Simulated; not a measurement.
# F on Si (111), part 2 of 4

Aim: for Si, adsorb F from several starts and take the binding apart.

DFT PBE+D3(BJ), scalar-relativistic, plane waves, PAW. The steps go on from the part before.

## Step 3: F, anchor, over a hollow (nearest H) site

input.yaml reads:

```yaml
crystal:
  lattice:
    - [7.6671877233, 0.0, 0.0]
    - [-3.8335938617, 6.639979344, 0.0]
    - [0.0, 0.0, 24.9771453509]
  atoms:
    - { symbol: Si, position: [0.6666666667, 0.3333333333, 0.3853322654] }
    - { symbol: Si, position: [0.6666666667, 0.8333333333, 0.3853322654] }
    - { symbol: Si, position: [0.1666666667, 0.3333333333, 0.3853322654] }
    - { symbol: Si, position: [0.1666666667, 0.8333333333, 0.3853322654] }
    - { symbol: Si, position: [0.5, 0.5, 0.4166620694] }
    - { symbol: Si, position: [0.5, 0.0, 0.4166620694] }
    - { symbol: Si, position: [0.0, 0.5, 0.4166620694] }
    - { symbol: Si, position: [0.0, 0.0, 0.4166620694] }
    - { symbol: Si, position: [0.0, 0.5, 0.5105452492] }
    - { symbol: Si, position: [0.0, 0.0, 0.5105452492] }
    - { symbol: Si, position: [0.5, 0.5, 0.5105452492] }
    - { symbol: Si, position: [0.5, 0.0, 0.5105452492] }
    - { symbol: Si, position: [0.8333333333, 0.6666666667, 0.5410959749] }
    - { symbol: Si, position: [0.8333333333, 0.1666666667, 0.5410959749] }
    - { symbol: Si, position: [0.3333333333, 0.6666666667, 0.5410959749] }
    - { symbol: Si, position: [0.3333333333, 0.1666666667, 0.5410959749] }
    - { symbol: F, position: [0.6666666667, 0.3333333333, 0.3205098074] }
    - { symbol: F, position: [0.6666666667, 0.8333333333, 0.3205098074] }
    - { symbol: F, position: [0.1666666667, 0.3333333333, 0.3205098074] }
    - { symbol: F, position: [0.1666666667, 0.8333333333, 0.3205098074] }
    - { symbol: H, position: [0.8333333333, 0.6666666667, 0.6012801493] }
    - { symbol: H, position: [0.8333333333, 0.1666666667, 0.6012801493] }
    - { symbol: H, position: [0.3333333333, 0.6666666667, 0.6012801493] }
    - { symbol: H, position: [0.3333333333, 0.1666666667, 0.6012801493] }
    - { symbol: F, position: [0.5, 0.5, 0.5940735612], spin: 1.0 }
basis:
  ecutwfc: 420
kpoints:
  mp_grid: { grid: [3, 3, 1] }
hamiltonian:
  xc: pbe
  dispersion: d3bj
scf:
  occupations: { method: gaussian, width: 0.05 }
output:
  forces: true
  eigenvalues: true
  populations: true
  write_density: true
  write_potential: true
  elf: true
  volumetric_format: npy
magnetization:
  spin_polarized: true
relax:
  adjacent_minimum: "off"
  f_tol: 0.04
  max_steps: 100
  constraints: [{ sites: [0, 1, 2, 3, 4, 5, 6, 7] }]
efield:
  axis: 3
  dipole_correction: true
  ramp_width: 0.04
```

Started as:

```
$ dft run input.yaml --threads 4 --pin off --max-ram 10240MiB --backend cpu --events-out ev --progress --plain --runs-dir out
```

The program printed:

```text
Warning: RAYON_NUM_THREADS=4 ignored (pool sized by the plan → 4); use --threads N
Engine: dft, x86_64-unknown-linux-gnu
Pseudopotentials: kind: paw
Pseudopotential: Si, paw, valence charge 4, recommended cutoff 420 eV (normal), Si.paw
Pseudopotential: F, paw, valence charge 7, recommended cutoff 420 eV (normal), F.paw
Pseudopotential: H, paw, valence charge 1, recommended cutoff 420 eV (normal), H.paw
Functional definition: PBE
  parameter kappa = 0.804
  parameter beta = 0.06672455060314922
  exchange = pbe_x(kappa = kappa, mu = beta*pi^2/3)
  correlation = pbe_c(beta = beta)
Crystal: 25 atoms, lattice volume = 1271.586 Å³
Basis set: ecut = 420 eV, 24845 PW (Γ), exchange–correlation on 108×108×360 points (8 copies of the dense FFT grid, shifted against one another)
Bands: 77, of which v1, the nominal top of the filled ones, is band 52 counted from 1 (51 counted from 0)
Symmetry: 6 space group operations
k-points: 3 of 9 (time reversal used)
Non-local potential: Si, projectors of the file, l = 0: 2, l = 1: 2, l = 2: 2
Non-local potential: F, projectors of the file, l = 0: 2, l = 1: 2, l = 2: 1
Non-local potential: H, projectors of the file, l = 0: 2, l = 1: 1
PAW form: soft (Blöchl's): semilocal exchange-correlation on the pseudo side does not see the compensation charge
PAW one-centre angular grid: Si, 110 points (default); XC on 64 Gauss nodes
PAW one-centre angular grid: F, 110 points (default); XC on 64 Gauss nodes
PAW one-centre angular grid: H, 110 points (default); XC on 64 Gauss nodes
Initial density: superposition of atomic densities (neutral atoms: chi_scale 0, normalization atom)
Starting moments: Σ|m| = 1 μB on 1 of 25 sites
Initial wavefunctions: pseudopotential atomic-orbital guess
Functional: x = pbe(κ = 0.804, μ = 0.2195149727645171), c = pbe(β = 0.06672455060314922)
SCF iter   1: F=—  HF=-14287.861422 eV  |F-HF|=—  |Δ(HF+E_count)|=         —  Δρ=2.59e-2 (↑1.94e-2 ↓2.59e-2)  dr2=2.10e1  dr2_m=1.07e0  M=0.126 μB ∫|m|=0.254 μB  β_m=0.30  ethr=3.10e-3  p=-0.000 e·Å  D=-4.61e-8 V/Å  ΔV_dip=0.00 eV  dr2_dipole=9.35e-2  V_vac-E_F(+/−)=7.31/7.31 eV  ⟨swp⟩=8.2  Hψ=2509  notcnv=0  defer=17
efield: sawtooth ramp at fractional position 0.9409 (placed from the atoms, in the widest stretch of the axis that holds none; the zero of the levels goes with the place), width 0.0400; the density the first Hamiltonian is built on has a dipole p = -0.000 e·Å; the dipole correction subtracts the counter field D = -4.61e-8 V/Å, which shifts the + side's vacuum level by +0.00 eV against the − side's; the planar-averaged density in the ramp window peaks in size at 1.5e-7 e/Å³
preconditioner: auto → LDOS  [metal: Δε(μ)=0.017 eV  Ē_g=9.452 eV  σ=0.050 eV  W_gap=0.19  n_scr=122 (ndim 8)  ℏωp=10.0 eV  f_vac=0.618  D(μ)=14.28/eV (n_scr^D=64)]
spin=Collinear: LDOS preconditioning applied to the charge; magnetization (m = ρ↑ − ρ↓) channel mixes plain (no charge-response kernel on spin).
SCF iter   2: F=—  HF=-14284.737048 eV  |F-HF|=—  |Δ(HF+E_count)|=    3.12e0  Δρ=1.68e-2 (↑1.18e-2 ↓1.68e-2)  dr2=8.94e0  dr2_m=5.34e-1  M=0.167 μB ∫|m|=0.259 μB  β_m=0.30  ethr=3.10e-3  p=0.000 e·Å  D=3.24e-5 V/Å  ΔV_dip=-0.00 eV  dr2_dipole=2.91e-2  V_vac-E_F(+/−)=6.88/6.89 eV  ⟨swp⟩=2.0  Hψ=874  notcnv=0  defer=114  κ⁻¹=1.0e0(r=1)
SCF iter   3: F=—  HF=-14282.735676 eV  |F-HF|=—  |Δ(HF+E_count)|=    2.00e0  Δρ=7.00e-3 (↑5.55e-3 ↓7.00e-3)  dr2=8.08e-1  dr2_m=2.51e-1  M=0.292 μB ∫|m|=0.357 μB  β_m=0.30  ethr=3.10e-3  p=0.171 e·Å  D=2.43e-2 V/Å  ΔV_dip=-0.61 eV  dr2_dipole=8.94e-3  V_vac-E_F(+/−)=5.98/6.58 eV  ⟨swp⟩=3.0  Hψ=710  notcnv=0  defer=114  κ⁻¹=1.1e-2(r=2)
SCF iter   4: F=—  HF=-14282.722929 eV  |F-HF|=—  |Δ(HF+E_count)|=   1.27e-2  Δρ=4.12e-3 (↑3.18e-3 ↓4.12e-3)  dr2=2.38e-1  dr2_m=1.32e-1  M=0.324 μB ∫|m|=0.376 μB  β_m=0.30  ethr=7.84e-4  p=0.339 e·Å  D=4.83e-2 V/Å  ΔV_dip=-1.21 eV  dr2_dipole=3.52e-2  V_vac-E_F(+/−)=5.73/6.94 eV  ⟨swp⟩=2.0  Hψ=730  notcnv=0  defer=124  κ⁻¹=1.0e-3(r=3)
[... 62 lines left out ...]
  atom   2  Si     0.00000000    -0.15615768    -0.08415178
  atom   3  Si     0.13523652     0.07807884    -0.08415178
  atom   4  Si    -0.00000000     0.00000000    -0.00429132
  atom   5  Si     0.00000000    -0.00000000     0.35997343
  atom   6  Si     0.03380671     0.01951831    -0.03442223
  atom   7  Si     0.00000000    -0.03903662    -0.03442223
  atom   8  Si    -0.03380671     0.01951831    -0.03442223
  atom   9  Si    -0.00000000     0.00057894    -0.00233688
  atom  10  Si     0.00050138    -0.00028947    -0.00233688
  atom  11  Si    -0.00000000     0.00000000     0.00452305
  atom  12  Si    -0.00050138    -0.00028947    -0.00233688
  atom  13  Si     0.00353933     0.00204343     0.00391294
  atom  14  Si     0.00000000    -0.00000000     0.00297601
  atom  15  Si    -0.00353933     0.00204343     0.00391294
  atom  16  Si     0.00000000    -0.00408687     0.00391294
  atom  17  F     -0.00049326     0.00028478     0.00043469
  atom  18  F      0.00000000    -0.00056957     0.00043469
  atom  19  F      0.00049326     0.00028478     0.00043469
  atom  20  F     -0.00000000     0.00000000    -0.00046581
  atom  21  H     -0.00135040    -0.00077965    -0.00418274
  atom  22  H      0.00000000    -0.00000000     0.00069904
  atom  23  H      0.00135040    -0.00077965    -0.00418274
  atom  24  H     -0.00000000     0.00155931    -0.00418274
  atom  25  F     -0.00000000     0.00000000    -0.00121074
  max |Σ_I F_I| component: 3.43e-5 eV/Å
--- Band table (eV; the first three rows and the last of 6) ---
[... 4 lines left out ...]
--- Relaxed structure (13 steps of the walk, 12 accepted, 0 SCFs on fresh bases) ---
  F+E_penalty+E_count = -14283.57241766 eV   max|allowed force component| = 4.523e-3 eV/Å
  atoms:
    - { symbol: Si, position: [0.6666666666666667, 0.33333333333333337, 0.3853322654] }
    - { symbol: Si, position: [0.6666666666666666, 0.8333333333333334, 0.3853322654] }
    - { symbol: Si, position: [0.16666666666666669, 0.3333333333333333, 0.3853322654] }
    - { symbol: Si, position: [0.16666666666666669, 0.8333333333333335, 0.3853322654] }
    - { symbol: Si, position: [0.5, 0.5, 0.4166620694] }
    - { symbol: Si, position: [0.5, 0.0, 0.4166620694] }
    - { symbol: Si, position: [0.0, 0.5, 0.4166620694] }
    - { symbol: Si, position: [0.0, 0.0, 0.4166620694] }
    - { symbol: Si, position: [-0.0004490167670751777, 0.4991019664658497, 0.5097555546435781] }
    - { symbol: Si, position: [-0.0004490167670751383, 0.00044901676707513865, 0.5097555546435781] }
    - { symbol: Si, position: [0.5, 0.5, 0.5615875213979151] }
    - { symbol: Si, position: [0.5008980335341502, 0.0004490167670751384, 0.5097555546435781] }
    - { symbol: Si, position: [0.8497509656288419, 0.6748754828144209, 0.5459968124489526] }
    - { symbol: Si, position: [0.8333333333333334, 0.16666666666666669, 0.5410588190373202] }
    - { symbol: Si, position: [0.3251245171855792, 0.674875482814421, 0.5459968124489526] }
    - { symbol: Si, position: [0.3251245171855791, 0.1502490343711582, 0.5459968124489526] }
    - { symbol: F, position: [0.672118856679554, 0.32788114332044627, 0.3205278910588851] }
    - { symbol: F, position: [0.672118856679554, 0.8442377133591078, 0.3205278910588851] }
    - { symbol: F, position: [0.15576228664089237, 0.3278811433204462, 0.3205278910588851] }
    - { symbol: F, position: [0.16666666666666669, 0.8333333333333335, 0.32064015452756467] }
    - { symbol: H, position: [0.9247126067359552, 0.7123563033679777, 0.6028793916123246] }
    - { symbol: H, position: [0.8333333333333334, 0.16666666666666669, 0.6011325284872929] }
    - { symbol: H, position: [0.2876436966320224, 0.7123563033679778, 0.6028793916123246] }
    - { symbol: H, position: [0.2876436966320223, 0.07528739326404461, 0.6028793916123246] }
    - { symbol: F, position: [0.5, 0.5, 0.6276415240191796] }
--- Löwdin populations: 25 sites ---
  site symbol       q [e]    m [muB]
     0     Si      3.2935    -0.0096
     1     Si      3.2935    -0.0096
     2     Si      3.2935    -0.0096
     3     Si      3.2717    -0.0002
     4     Si      4.2002    -0.4311
     5     Si      4.0810     0.0006
     6     Si      4.0810     0.0006
     7     Si      4.0810     0.0006
     8     Si      3.9738    -0.0024
     9     Si      3.9738    -0.0024
    10     Si      3.3700    -0.0151
    11     Si      3.9738    -0.0024
    12     Si      3.8949    -0.0030
    13     Si      3.8410     0.0016
    14     Si      3.8949    -0.0030
    15     Si      3.8949    -0.0030
    16      F      7.4375    -0.0109
    17      F      7.4375    -0.0109
    18      F      7.4375    -0.0109
    19      F      7.4335    -0.0001
    20      H      1.0249    -0.0062
    21      H      1.0215    -0.0004
    22      H      1.0249    -0.0062
    23      H      1.0249    -0.0062
    24      F      7.4727    -0.0051
  spilling = 0.012354 (of n_electrons = 103.000000)
```

Run time: 5.1 min. Hardware: 4 threads of Intel Xeon Platinum 8375C at 2.90GHz (Ice Lake), shared host; peak memory 2.6 GiB.

Relaxation path:

```
step  energy from step 1 (eV/cell)  largest force component (eV/Å)
   1                        0.0000                          0.8017
   2                       -0.2243                          0.9138
   3                       -0.3037                          0.7098
   4                       -0.4092                          0.2818
   5                       -0.4851                          0.3600
   6                       -0.5563                          0.2725
   7                       -0.6358                          0.2581
   8                       -0.7280                          0.4333
   9                       -0.7674                          0.2849
  10                       -0.6624                          0.8836
  11                       -0.7743                          0.1428
  12                       -0.7786                          0.0634
  13                       -0.7791                          0.0045
```

Step 1 is the start. Step 10 was tried and not accepted.

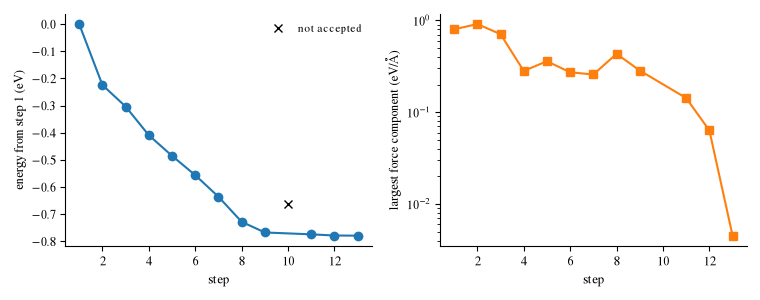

Energy and largest force along the relaxation.

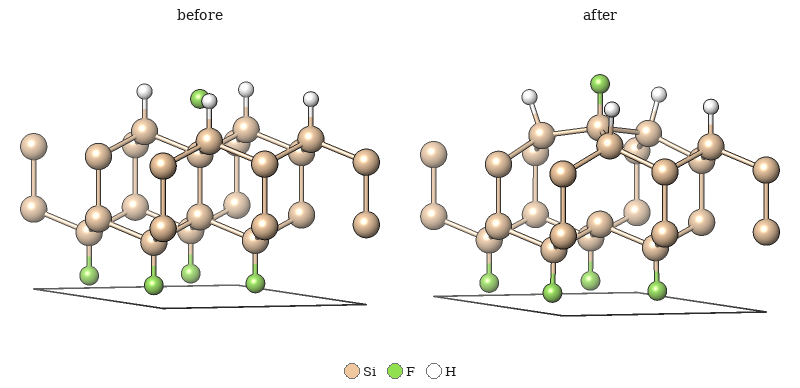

Before and after, at one scale.

Read from this run: work function 5.73 eV (top face), 6.88 eV (bottom face); dipole along +c 0.323 e·Å per cell.

By site:

```csv
atom,moment in the atom's sphere (μB),Löwdin electrons
Si1,0.00,3.29
Si2,0.00,3.29
Si3,0.00,3.29
Si4,0.00,3.27
Si5,-0.13,4.20
Si6,0.00,4.08
Si7,0.00,4.08
Si8,0.00,4.08
Si9,0.00,3.97
Si10,0.00,3.97
Si11,0.00,3.37
Si12,0.00,3.97
Si13,0.00,3.89
Si14,0.00,3.84
Si15,0.00,3.89
Si16,0.00,3.89
F17,-0.01,7.44
F18,-0.01,7.44
F19,-0.01,7.44
F20,0.00,7.43
H21,0.00,1.02
H22,0.00,1.02
H23,0.00,1.02
H24,0.00,1.02
F25,0.00,7.47
```

The Löwdin counts miss 1.27 of the 103 electrons, which the atomic orbitals do not span, so they are no charges.

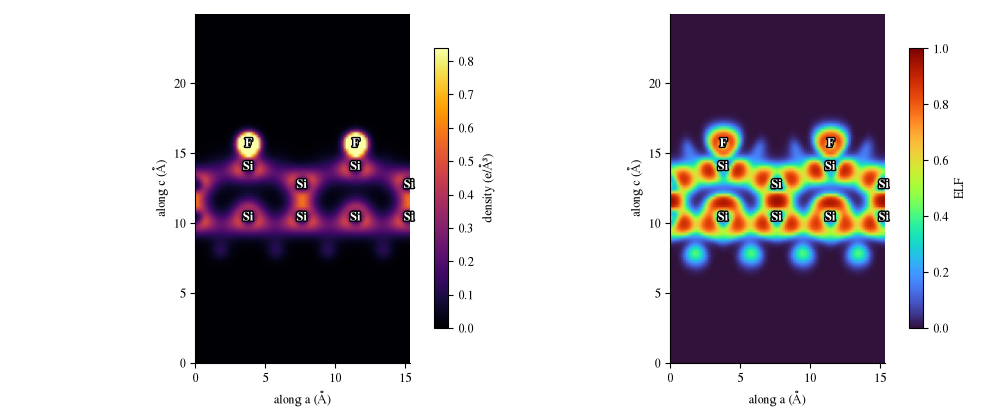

Density (left) and ELF (right) in a lattice plane of the grid's cell (edges 7.67 and 24.98 Å, at 0.499 of the third edge), which holds Si and F. Only atoms in the plane are labelled; the density scale stops at 0.84 e/Å³. Both are smooth fields of the valence electrons: close to the nuclei they are not physical.

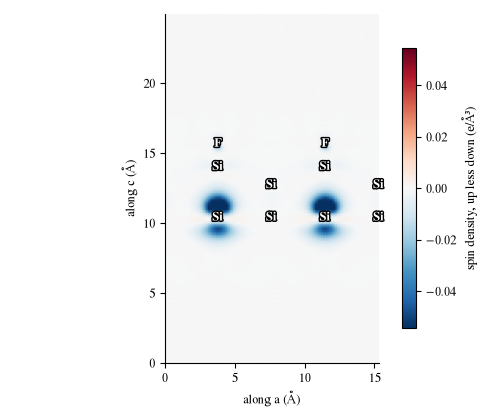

Spin density in a lattice plane of the grid's cell (edges 7.67 and 24.98 Å, at 0.499 of the third edge), which holds Si and F.

The highest ELF values outside the cores: 1.00 at H; 0.97 on the Si–Si line, 1.1 Å from Si; 0.93 beside Si, off the lines to its neighbours, 1.0 Å from Si.

(Part 2 of 4 ends here.)
